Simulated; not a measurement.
## SiC (F-43m): As_Si, q = −1

How does the lattice of SiC (F-43m) respond to As_Si at charge −1, and which states lie at the filling edge? The model is a cell of 54 host atoms with 1 Si taken out and 1 As put in.

Main program and level: unnamed code; plane-wave PAW DFT, PBE; relaxation and single points of a defect supercell at fixed charge in a uniform background.

## (1) The starting structure

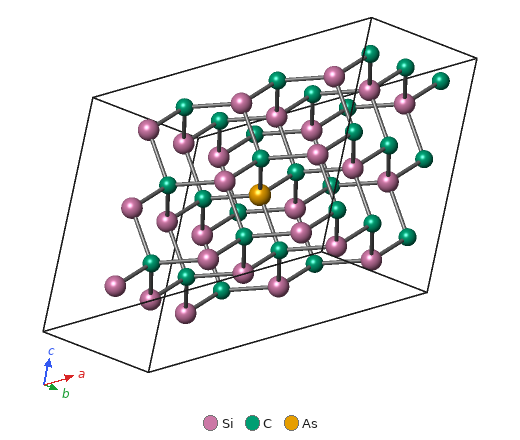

The starting structure, seen slightly off an axis (silicon pink, carbon teal, arsenic orange).

The cell holds 54 atoms: 26 Si, 27 C and 1 As. Cell: a = 9.290 Å, b = 9.290 Å, c = 9.290 Å, α = 60.0°, β = 60.0°, γ = 60.0°. It derives from SiC (space group F-43m). Nearest the centre at fractional (0.333, 0.667, 0.667): As35 at 0.00 Å, C18 at 1.90 Å, C36 at 1.90 Å, C30 at 1.90 Å, C34 at 1.90 Å, Si25 at 3.10 Å, Si17 at 3.10 Å, Si13 at 3.10 Å. The cell carries charge −1.

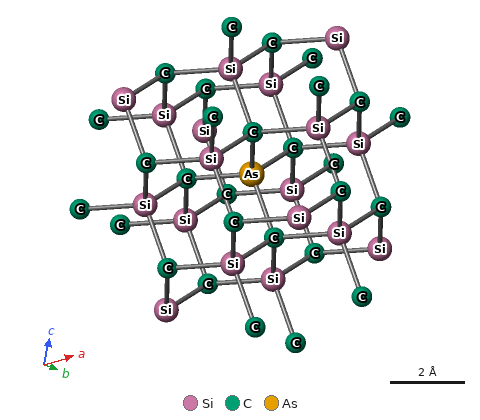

The atoms within 5 Å of the centre.

Screening for the image-charge correction: ε∞ = 7.06, ε0 = 10.43, computed on the host (DFPT, PBEsol, on the r2SCAN cell), and a cell off the functional's own equilibrium shifts the ionic part.

The cell's shortest repeat is 9.3 Å.

Spin is on, and the cell's moment is fixed at 2 μB.

## (2) Relaxation, PBE

Random displacements of about 0.05 Å break the site symmetry at the start, so that the relaxation can reach a distorted minimum if there is one. Forces are taken at the zone centre alone. The cell holds 1 electron more than the neutral one, with a uniform background that keeps it neutral on the whole. The moment is locked at 2 μB to get this spin state; other moments, where tried, are runs of their own.

Input file qm1_M2.relax_smeared/input.yaml:

```yaml
crystal:
  lattice:
    - [0.0, 6.56908479, 6.56908479]
    - [6.56908479, 0.0, 6.56908479]
    - [6.56908479, 6.56908479, 0.0]
  atoms:
    - { symbol: Si, position: [0.0, 0.0, 0.0] }
    - { symbol: C, position: [0.08333333, 0.08333333, 0.08333333] }
    - { symbol: Si, position: [0.0, 0.0, 0.33333333] }
    - { symbol: C, position: [0.08333333, 0.08333333, 0.41666667] }
    - { symbol: Si, position: [0.0, 0.0, 0.66666667] }
    - { symbol: C, position: [0.08333333, 0.08333333, 0.75] }
    - { symbol: Si, position: [0.0, 0.33333333, 0.0] }
    - { symbol: C, position: [0.08333333, 0.41666667, 0.08333333] }
    - { symbol: Si, position: [0.0, 0.33333333, 0.33333333] }
    - { symbol: C, position: [0.08333333, 0.41666667, 0.41666667] }
    - { symbol: Si, position: [0.0, 0.33333333, 0.66666667] }
    - { symbol: C, position: [0.08333333, 0.41666667, 0.75] }
    - { symbol: Si, position: [0.0, 0.66666667, 0.0] }
    - { symbol: C, position: [0.08333333, 0.75, 0.08333333] }
    - { symbol: Si, position: [0.0, 0.66666667, 0.33333333] }
    - { symbol: C, position: [0.08333333, 0.75, 0.41666667] }
    - { symbol: Si, position: [0.0, 0.66666667, 0.66666667] }
    - { symbol: C, position: [0.08333333, 0.75, 0.75] }
    - { symbol: Si, position: [0.33333333, 0.0, 0.0] }
    - { symbol: C, position: [0.41666667, 0.08333333, 0.08333333] }
    - { symbol: Si, position: [0.33333333, 0.0, 0.33333333] }
    - { symbol: C, position: [0.41666667, 0.08333333, 0.41666667] }
    - { symbol: Si, position: [0.33333333, 0.0, 0.66666667] }
    - { symbol: C, position: [0.41666667, 0.08333333, 0.75] }
    - { symbol: Si, position: [0.33333333, 0.33333333, 0.0] }
    - { symbol: C, position: [0.41666667, 0.41666667, 0.08333333] }
    - { symbol: Si, position: [0.33333333, 0.33333333, 0.33333333] }
    - { symbol: C, position: [0.41666667, 0.41666667, 0.41666667] }
    - { symbol: Si, position: [0.33333333, 0.33333333, 0.66666667] }
    - { symbol: C, position: [0.41666667, 0.41666667, 0.75] }
    - { symbol: Si, position: [0.33333333, 0.66666667, 0.0] }
    - { symbol: C, position: [0.41666667, 0.75, 0.08333333] }
    - { symbol: Si, position: [0.33333333, 0.66666667, 0.33333333] }
    - { symbol: C, position: [0.41666667, 0.75, 0.41666667] }
    - { symbol: As, position: [0.33333333, 0.66666667, 0.66666667] }
    - { symbol: C, position: [0.41666667, 0.75, 0.75] }
    - { symbol: Si, position: [0.66666667, 0.0, 0.0] }
    - { symbol: C, position: [0.75, 0.08333333, 0.08333333] }
    - { symbol: Si, position: [0.66666667, 0.0, 0.33333333] }
    - { symbol: C, position: [0.75, 0.08333333, 0.41666667] }
    - { symbol: Si, position: [0.66666667, 0.0, 0.66666667] }
    - { symbol: C, position: [0.75, 0.08333333, 0.75] }
    - { symbol: Si, position: [0.66666667, 0.33333333, 0.0] }
    - { symbol: C, position: [0.75, 0.41666667, 0.08333333] }
    - { symbol: Si, position: [0.66666667, 0.33333333, 0.33333333] }
    - { symbol: C, position: [0.75, 0.41666667, 0.41666667] }
    - { symbol: Si, position: [0.66666667, 0.33333333, 0.66666667] }
    - { symbol: C, position: [0.75, 0.41666667, 0.75] }
    - { symbol: Si, position: [0.66666667, 0.66666667, 0.0] }
    - { symbol: C, position: [0.75, 0.75, 0.08333333] }
    - { symbol: Si, position: [0.66666667, 0.66666667, 0.33333333] }
    - { symbol: C, position: [0.75, 0.75, 0.41666667] }
    - { symbol: Si, position: [0.66666667, 0.66666667, 0.66666667] }
    - { symbol: C, position: [0.75, 0.75, 0.75] }
  host:
    repeats: [3, 3, 3]
    atoms:
      - { symbol: Si, position: [0.0, 0.0, 0.0] }
      - { symbol: C, position: [0.25, 0.25, 0.25] }
total_charge: -1
basis:
  ecutwfc: 420
  xc_grid: 2
hamiltonian:
  xc: pbe
  pseudopotentials: { kind: paw, paw: { folder: soft_1 } }
kpoints:
  mp_grid: { grid: [1, 1, 1] }
magnetization:
  spin_polarized: true
  initial_magnetization: 2
  spin_locking: { lock_magnetization: hard }
scf:
  occupations: { method: fermi_dirac, width: 0.01 }
  max_iter: 60
output:
  forces: true
  charged_corrections:
    epsilon: 7.06
    static_epsilon: 10.43
    defect_position: [0.333333, 0.666667, 0.666667]
relax:
  f_tol: 0.01
  max_steps: 80
  random_displacement: { amplitude: 0.05, seed: 5288 }
checkpoint:
  write: "../qm1_M2.relax_smeared.run"
  compress: false
  write_wavefunctions: true
  write_every: 100000
```

The run is started by

```console
dft run input.yaml --threads 4 --pin off --max-ram 7536MiB --backend cpu --events-out ev --progress --plain --runs-dir out
```

Numbers of over 12 decimals in the logs are rounded to 6 here.

What it wrote:

```text
[... repeated set-up lines and file paths are left out, and long positions are rounded to six places ...]
Engine: dft, aarch64-unknown-linux-gnu
Pseudopotentials: kind: paw
Pseudopotential: Si, paw, valence charge 4, recommended cutoff 420 eV (normal), soft_1/Si.paw
Pseudopotential: C, paw, valence charge 4, recommended cutoff 420 eV (normal), soft_1/C.paw
Pseudopotential: As, paw, valence charge 15, recommended cutoff 420 eV (normal), soft_1/As.paw
Functional definition: PBE
  parameter kappa = 0.804
  parameter beta = 0.066725
  exchange = pbe_x(kappa = kappa, mu = beta*pi^2/3)
  correlation = pbe_c(beta = beta)
Crystal: 54 atoms, lattice volume = 566.950 Å³
Basis set: ecut = 420 eV, 11017 PW (Γ), exchange–correlation on 128×128×128 points (8 copies of the dense FFT grid, shifted against one another)
Bands: 169, of which v1, the nominal top of the filled ones, is band 114 counted from 1 (113 counted from 0)
Symmetry: 1 space group operations
k-points: 1
Non-local potential: Si, projectors of the file, l = 0: 2, l = 1: 2, l = 2: 1
Non-local potential: C, projectors of the file, l = 0: 2, l = 1: 2, l = 2: 1
Non-local potential: As, projectors of the file, l = 0: 2, l = 1: 2, l = 2: 3, l = 3: 1
PAW form: soft (Blöchl's): semilocal exchange-correlation on the pseudo side does not see the compensation charge
PAW one-centre angular grid: Si, 110 points (default); XC on 64 Gauss nodes
PAW one-centre angular grid: C, 110 points (default); XC on 64 Gauss nodes
PAW one-centre angular grid: As, 590 points (default); XC on 64 Gauss nodes
Initial density: superposition of atomic densities (chi_scale 0.1, normalization cell)
Starting moments: Σ|m| = 2 μB on 54 of 54 sites
Initial wavefunctions: pseudopotential atomic-orbital guess
Functional: x = pbe(κ = 0.804, μ = 0.219515), c = pbe(β = 0.066725)
SCF iter   1: F=—  HF=-28195.077910 eV  |F-HF|=—  |Δ(HF+E_count)|=         —  Δρ=7.73e-2 (↑7.46e-2 ↓7.73e-2)  dr2=1.65e2  dr2_m=3.25e-2  M=2.000 μB ∫|m|=2.002 μB  β_m=0.30  ethr=3.10e-3  ⟨swp⟩=6.0  Hψ=1452  notcnv=0  defer=56
preconditioner: auto → Resta (q_TF=auto, 2.344 Å⁻¹)  ε∞=4.4  [insulator: Δε(μ)=0.065 eV  Ē_g=12.537 eV  σ=0.010 eV  W_gap=0.93  n_scr=136 (ndim 8)  ℏωp=23.0 eV  f_vac=0.000  D(μ)=7.35/eV (n_scr^D=26)  ε∞_Penn≈4.4]
spin=Collinear: Resta preconditioning applied to the charge; magnetization (m = ρ↑ − ρ↓) channel mixes plain (no charge-response kernel on spin).
SCF iter   2: F=—  HF=-28158.408226 eV  |F-HF|=—  |Δ(HF+E_count)|=    3.67e1  Δρ=4.40e-2 (↑4.18e-2 ↓4.40e-2)  dr2=5.15e1  dr2_m=1.81e-2  M=2.000 μB ∫|m|=2.005 μB  β_m=0.48  ethr=3.10e-3  ⟨swp⟩=3.0  Hψ=642  notcnv=0  defer=91
SCF iter   3: F=—  HF=-28143.274669 eV  |F-HF|=—  |Δ(HF+E_count)|=    1.51e1  Δρ=1.20e-2 (↑1.17e-2 ↓1.20e-2)  dr2=2.05e0  dr2_m=5.49e-3  M=2.000 μB ∫|m|=2.076 μB  β_m=0.73  ethr=3.10e-3  ⟨swp⟩=3.0  Hψ=642  notcnv=0  defer=91
SCF iter   4: F=—  HF=-28143.141824 eV  |F-HF|=—  |Δ(HF+E_count)|=   1.33e-1  Δρ=1.75e-3 (↑1.75e-3 ↓1.63e-3)  dr2=6.00e-2  dr2_m=4.47e-4  M=2.000 μB ∫|m|=2.176 μB  β_m=0.71  ethr=9.01e-4  ⟨swp⟩=3.0  Hψ=436  notcnv=0  defer=96
SCF iter   5: F=—  HF=-28143.153949 eV  |F-HF|=—  |Δ(HF+E_count)|=   1.21e-2  Δρ=6.19e-4 (↑6.19e-4 ↓5.43e-4)  dr2=5.32e-3  dr2_m=1.05e-4  M=2.000 μB ∫|m|=2.205 μB  β_m=0.79  ethr=2.63e-5  ⟨swp⟩=3.0  Hψ=497  notcnv=0  defer=96
SCF iter   6: F=—  HF=-28143.158939 eV  |F-HF|=—  |Δ(HF+E_count)|=   4.99e-3  Δρ=2.36e-4 (↑2.36e-4 ↓1.86e-4)  dr2=8.49e-4  dr2_m=2.42e-5  M=2.000 μB ∫|m|=2.218 μB  β_m=0.80  ethr=2.33e-6  ⟨swp⟩=2.0  Hψ=484  notcnv=0  defer=96
SCF iter   7: F=—  HF=-28143.159733 eV  |F-HF|=—  |Δ(HF+E_count)|=   7.93e-4  Δρ=7.94e-5 (↑7.94e-5 ↓5.85e-5)  dr2=9.71e-5  dr2_m=3.93e-6  M=2.000 μB ∫|m|=2.222 μB  β_m=0.81  ethr=3.73e-7  ⟨swp⟩=2.0  Hψ=579  notcnv=0  defer=96
SCF iter   8: F=—  HF=-28143.159778 eV  |F-HF|=—  |Δ(HF+E_count)|=   4.49e-5  Δρ=3.42e-5 (↑3.42e-5 ↓1.70e-5)  dr2=2.01e-5  dr2_m=1.12e-6  M=2.000 μB ∫|m|=2.224 μB  β_m=0.91  ethr=4.26e-8  ⟨swp⟩=2.0  Hψ=471  notcnv=0  defer=96
SCF iter   9: F=—  HF=-28143.159782 eV  |F-HF|=—  |Δ(HF+E_count)|=   4.04e-6  Δρ=1.20e-5 (↑1.20e-5 ↓7.35e-6)  dr2=2.36e-6  dr2_m=1.23e-7  M=2.000 μB ∫|m|=2.224 μB  β_m=0.94  ethr=1.10e-9  ⟨swp⟩=3.0  Hψ=1175  notcnv=0
SCF iter  10: F=—  HF=-28143.159782 eV  |F-HF|=—  |Δ(HF+E_count)|=   3.00e-7  Δρ=4.87e-6 (↑4.87e-6 ↓2.98e-6)  dr2=4.14e-7  dr2_m=1.85e-8  M=2.000 μB ∫|m|=2.224 μB  β_m=0.97  ethr=1.03e-9  ⟨swp⟩=4.0  Hψ=901  notcnv=0
SCF iter  11: F=-28143.159782 eV  HF=-28143.159782 eV  |F-HF|=2.52e-8  |Δ(HF+E_count)|=   6.70e-8  Δρ=1.46e-6 (↑1.46e-6 ↓1.18e-6)  dr2=4.58e-8  dr2_m=1.06e-9  M=2.000 μB ∫|m|=2.224 μB  ethr=1.82e-10  ⟨swp⟩=3.0  Hψ=757  notcnv=0
SCF 1 converged in 11 iterations: F = -28143.159782 eV  dr2 = 4.58e-8
  greatest PAW one-centre occupation: 1.000 electrons in one spin orbital (limit 2), on the As atom at site 34 (counted from 0), in its partial waves of l = 2
relax step   1: F+E_penalty+E_count = -28143.15978197 eV  Δ(F+E_penalty+E_count) = +0.000e0 eV  max|allowed force component| = 2.100e0 eV/Å  Δτ_max = 0.0000 Å  (11 SCF iters, dr2 threshold 2.50e-6 eV, accepted)
[... the SCF cycles and remarks between the steps are left out from here to the last step ...]
relax step   2: F+E_penalty+E_count = -28144.37466329 eV  Δ(F+E_penalty+E_count) = -1.215e0 eV  max|allowed force component| = 1.055e0 eV/Å  Δτ_max = 0.0602 Å  (6 SCF iters, dr2 threshold 1.00e-4 eV, accepted)
relax step   3: F+E_penalty+E_count = -28144.67432320 eV  Δ(F+E_penalty+E_count) = -2.997e-1 eV  max|allowed force component| = 1.154e0 eV/Å  Δτ_max = 0.1585 Å  (7 SCF iters, dr2 threshold 6.95e-5 eV, accepted)
relax step   4: F+E_penalty+E_count = -28144.83875106 eV  Δ(F+E_penalty+E_count) = -1.644e-1 eV  max|allowed force component| = 1.751e-1 eV/Å  Δτ_max = 0.1216 Å  (6 SCF iters, dr2 threshold 1.00e-4 eV, accepted)
relax step   5: F+E_penalty+E_count = -28144.84754810 eV  Δ(F+E_penalty+E_count) = -8.797e-3 eV  max|allowed force component| = 7.782e-2 eV/Å  Δτ_max = 0.0091 Å  (6 SCF iters, dr2 threshold 1.92e-6 eV, accepted)
relax step   6: F+E_penalty+E_count = -28144.84232228 eV  Δ(F+E_penalty+E_count) = +5.226e-3 eV  max|allowed force component| = 1.995e-1 eV/Å  Δτ_max = 0.0156 Å  (8 SCF iters, dr2 threshold 3.79e-7 eV, rejected (line search))
relax step   7: F+E_penalty+E_count = -28144.85073998 eV  Δ(F+E_penalty+E_count) = -3.192e-3 eV  max|allowed force component| = 3.631e-2 eV/Å  Δτ_max = 0.0076 Å  (8 SCF iters, accepted)
relax step   8: F+E_penalty+E_count = -28144.84725644 eV  Δ(F+E_penalty+E_count) = +3.484e-3 eV  max|allowed force component| = 2.220e-1 eV/Å  Δτ_max = 0.0163 Å  (8 SCF iters, dr2 threshold 2.60e-7 eV, rejected (line search))
relax step   9: F+E_penalty+E_count = -28144.85162805 eV  Δ(F+E_penalty+E_count) = -8.881e-4 eV  max|allowed force component| = 1.891e-2 eV/Å  Δτ_max = 0.0062 Å  (8 SCF iters, accepted)
relax step  10: F+E_penalty+E_count = -28144.85136803 eV  Δ(F+E_penalty+E_count) = +2.600e-4 eV  max|allowed force component| = 3.613e-2 eV/Å  Δτ_max = 0.0033 Å  (7 SCF iters, rejected (line search))
relax step  11: F+E_penalty+E_count = -28144.85173342 eV  Δ(F+E_penalty+E_count) = -1.054e-4 eV  max|allowed force component| = 1.015e-2 eV/Å  Δτ_max = 0.0016 Å  (6 SCF iters, accepted)
relax step  12: F+E_penalty+E_count = -28144.85174236 eV  Δ(F+E_penalty+E_count) = -8.941e-6 eV  max|allowed force component| = 8.171e-3 eV/Å  Δτ_max = 0.0009 Å  (5 SCF iters, accepted)
SCF iter   1: F=—  HF=-28144.851358 eV  |F-HF|=—  |Δ(HF+E_count)|=         —  Δρ=1.93e-5 (↑1.93e-5 ↓1.93e-5)  dr2=1.13e-5  dr2_m=7.56e-8  M=2.000 μB ∫|m|=2.232 μB  β_m=0.30  ethr=7.48e-8  ⟨swp⟩=4.0  Hψ=747  notcnv=0  defer=94
SCF iter   2: F=—  HF=-28144.851760 eV  |F-HF|=—  |Δ(HF+E_count)|=   4.03e-4  Δρ=1.33e-5 (↑1.33e-5 ↓1.32e-5)  dr2=4.89e-6  dr2_m=4.62e-8  M=2.000 μB ∫|m|=2.232 μB  β_m=0.59  ethr=4.95e-9  ⟨swp⟩=1.5  Hψ=391  notcnv=0  defer=94
SCF iter   3: F=—  HF=-28144.851759 eV  |F-HF|=—  |Δ(HF+E_count)|=   1.01e-6  Δρ=2.79e-6 (↑2.79e-6 ↓2.43e-6)  dr2=1.36e-7  dr2_m=5.11e-9  M=2.000 μB ∫|m|=2.232 μB  β_m=0.72  ethr=2.15e-9  ⟨swp⟩=2.0  Hψ=408  notcnv=0  defer=94
iter 4 did not close the SCF: its close was put off for a magnetic moment that had not settled (scf_convergence_deferred on its scf_iter line)
SCF iter   4: F=-28144.851759 eV  HF=-28144.851759 eV  |F-HF|=1.64e-10  |Δ(HF+E_count)|=   1.70e-8  Δρ=9.36e-7 (↑9.36e-7 ↓6.90e-7)  dr2=1.48e-8  dr2_m=7.24e-10  M=2.000 μB ∫|m|=2.232 μB  β_m=0.79  ethr=4.39e-11  ⟨swp⟩=4.0  Hψ=949  notcnv=0
SCF iter   5: F=-28144.851759 eV  HF=-28144.851759 eV  |F-HF|=3.64e-11  |Δ(HF+E_count)|=   4.14e-9  Δρ=2.96e-7 (↑2.96e-7 ↓2.01e-7)  dr2=1.47e-9  dr2_m=5.56e-11  M=2.000 μB ∫|m|=2.232 μB  ethr=6.48e-12  ⟨swp⟩=1.5  Hψ=809  notcnv=0
SCF 13 converged in 5 iterations: F = -28144.851759 eV  dr2 = 1.47e-9
relax step  13: F+E_penalty+E_count = -28144.85175930 eV  Δ(F+E_penalty+E_count) = -1.693e-5 eV  max|allowed force component| = 2.507e-3 eV/Å  Δτ_max = 0.0004 Å  (5 SCF iters, accepted)
NSCF: frozen V_eff on 1 k-points
the band table was solved once a step of the walk had ended and its energy, with any forces and stress, was formed, with the checks that follow a solve (1758 applications of the Hamiltonian). They found nothing against the state; [...]
SCF converged after 5 iterations
Magnetization: 2.0000 μB (115.0000 up, 113.0000 down)
Absolute magnetization: 2.2399 μB (∫|ρ↑−ρ↓|, with the PAW one-centre terms)
Spin contamination: 0.0044 ħ² per cell (⟨S²⟩ above its minimum at these occupations)
Per-site moments (μB) at R_I (Å): [(0.010234, 0.778462), (0.000225847, 0.778473), (0.00813182, 0.781146), [... 51 left out ...]
Free energy (F): -28144.851759 eV
Harris-Foulkes:  -28144.851759 eV  (|F-HF|=3.64e-11)
Internal energy: -28144.851759 eV  (E = F + TS)
E sigma→0 (E₀):  -28144.851759 eV
Entropy (-TS):   -0.000000 eV (-0.000 meV/atom)
Fermi energy:    11.852458 (↑ 11.856849, ↓ 10.800251) eV
--- Per-component energies (eV) ---
  E_band       = 552.302148
  E_kinetic    = 3704.389622
  E_local      = -5347.938602  (includes V_loc(G=0)·N_el)
  E_nonlocal   = 792.625884
  E_hartree    = 2371.887764
  E_xc         = -2871.565138
  E_vxc        = -2967.563418  (∫ρ·V_xc dr)
  E_paw        = -18023.061724  (= ΣΔE_a)
  E_vpaw       = -372.988303  (= ΣTr[D̂ρ^β])
  E_aug_tail   = 0.001351  (compensation charges beyond the density's cutoff)
  E_ewald      = -8771.190916
  E_smearing   = -0.000000  (= −TS)
  E_closure    = 0.000000  (closes the sum)
  E_deformation_potential = -17.929247  (in the stress; not in F)
  Σ components = -28144.851759   (vs F -28144.851759, Δ=0.00e0)
--- Forces (eV/Å), atoms counted from 1 ---
  atom   1  Si     0.00188580    -0.00002708     0.00047112
  atom   2  C     -0.00054119    -0.00000553     0.00062270
  [... 15 atoms left out ...]
  atom  18  C     -0.00054433     0.00020260     0.00089153
  [... 4 atoms left out ...]
  atom  23  Si     0.00009455     0.00089068     0.00193092
  [... 1 atom left out ...]
  atom  25  Si     0.00057320     0.00037938     0.00066006
  [... 4 atoms left out ...]
  atom  30  C     -0.00035793     0.00018371     0.00099491
  atom  31  Si    -0.00106881     0.00017660    -0.00021863
  [... 2 atoms left out ...]
  atom  34  C     -0.00058455     0.00028442     0.00026912
  atom  35  As     0.00092667    -0.00026733    -0.00142469
  atom  36  C     -0.00067593     0.00019877     0.00059437
  [... 10 atoms left out ...]
  atom  47  Si    -0.00090257    -0.00039017    -0.00004256
  [... 5 atoms left out ...]
  atom  53  Si     0.00052891    -0.00057269     0.00077070
  [... 1 atom left out ...]
  max |Σ_I F_I| component: 1.73e-6 eV/Å
--- Charged-cell corrections in eV (Makov–Payne, q = -1.000 e, ε = 10.430) ---
  F (periodic)     = -28144.851759  (uncorrected; the corrections below are reported, never added to it)
  E_corr1          = +0.240896  (monopole, q²α_M/2εL)
  F Makov-Payne    = -28144.610864  (F + E_corr1; no measured alignment; for a localised charge, not one spread in a band: unchecked)
  no potential alignment in this run, which stands beside a crystal: run the host's input off dft write-host-input, and read the two finished runs by dft place-levels (neither reads a slab, a wire or a sheet, whose cell leaves a vacuum)
--- Band table (eV) ---
  k-point 0 ↑: bands = ["-26.6114", "-26.6114", "-26.5935", "-26.5783", [... 161 left out ...] "17.9068", "18.4593", "18.4981", "18.5345"]
  k-point 0 ↓: bands = ["-26.5928", "-26.5928", "-26.5553", "-26.5537", [... 161 left out ...] "17.9961", "18.5908", "18.6038", "18.6039"]
--- Relaxed structure (13 steps of the walk, 10 accepted, 0 SCFs on fresh bases) ---
  F+E_penalty+E_count = -28144.85175930 eV   max|allowed force component| = 2.507e-3 eV/Å
  atoms:
    - { symbol: Si, position: [-0.001854, 0.004315, -0.000131] }
    - { symbol: C, position: [0.084080, 0.083684, 0.083332] }
    [... 15 atoms left out ...]
    - { symbol: C, position: [0.076888, 0.753259, 0.751375] }
    [... 4 atoms left out ...]
    - { symbol: Si, position: [0.332947, 0.004117, 0.664094] }
    [... 1 atom left out ...]
    - { symbol: Si, position: [0.330272, 0.337539, 0.002385] }
    [... 4 atoms left out ...]
    - { symbol: C, position: [0.418952, 0.411195, 0.751375] }
    - { symbol: Si, position: [0.330268, 0.664581, 0.002394] }
    [... 2 atoms left out ...]
    - { symbol: C, position: [0.417745, 0.752051, 0.412939] }
    - { symbol: As, position: [0.330310, 0.664613, 0.675252] }
    - { symbol: C, position: [0.418949, 0.753255, 0.751376] }
    [... 10 atoms left out ...]
    - { symbol: Si, position: [0.669815, 0.333607, 0.664096] }
    [... 5 atoms left out ...]
    - { symbol: Si, position: [0.669823, 0.667254, 0.664094] }
    [... 1 atom left out ...]
```

It took 65 s on 4 threads of Arm Neoverse V1, shared host; peak memory 0.94 GiB; 4.2 min of CPU time.

[end of part 1 of 2]

[Logs are printed without paths, hosts, clocks, repeated set-up lines and the standing remarks that a program may print on its own settings, such as how far it seeks lower states.]

[Hosts, paths, dates, database ids (printed as entryN), source tags and the programs' standing remarks are cut or masked in the printed files.]

[A defect's name tells the site on which it was built; relaxed atoms can leave that site.]

[For some hosts the program warned that the k-mesh of the response run may be too coarse for force constants and the static dielectric constant; such warnings are not shown here.]
